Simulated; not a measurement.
# Loss function of KCl

Sylvite (KCl) in the cubic space group Fm3̄m, with a = 6.293 Å. The run used PBE, from independent transitions between the bands, on a mesh of 10 × 10 × 10 k-points, with Gaussian lines of 0.17 eV full width, widened afterwards by a Gaussian of 0.60 eV.

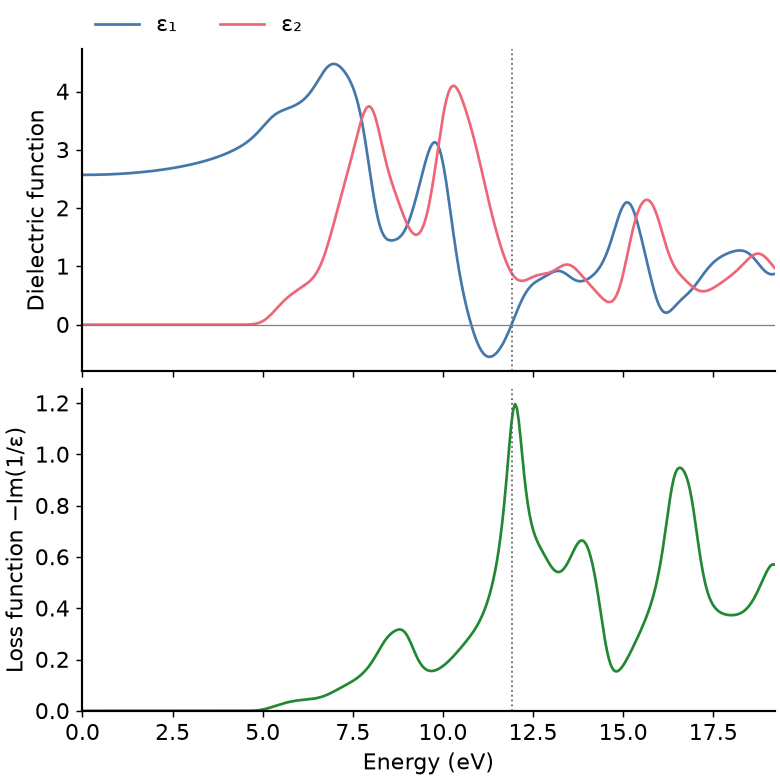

Of all losses up to 21 eV, where the spectrum ends, a fast electron suffers those of about 12.0 eV most readily: there the loss function peaks. Close by, at 11.9 eV (dotted), ε₁ rises through zero, but ε₂ is still 0.89 there and damps the plasmon. Smaller peaks lie at 8.8, 13.9 and 16.6 eV.

All this is for vanishing momentum transfer. Local fields are left out. PBE's too small a gap and the missing excitons shift and reshape the losses of so wide-gap a crystal, those near the onset most.

Values given without a source come from calculations.

The run (SCF and optical response, PBE, KCl, 2 atoms, k-mesh 6×6×6, cutoff 420 eV, dense mesh 10×10×10) took 2.5 s on 4 threads of AMD EPYC 9R45 (Zen 5), shared host.
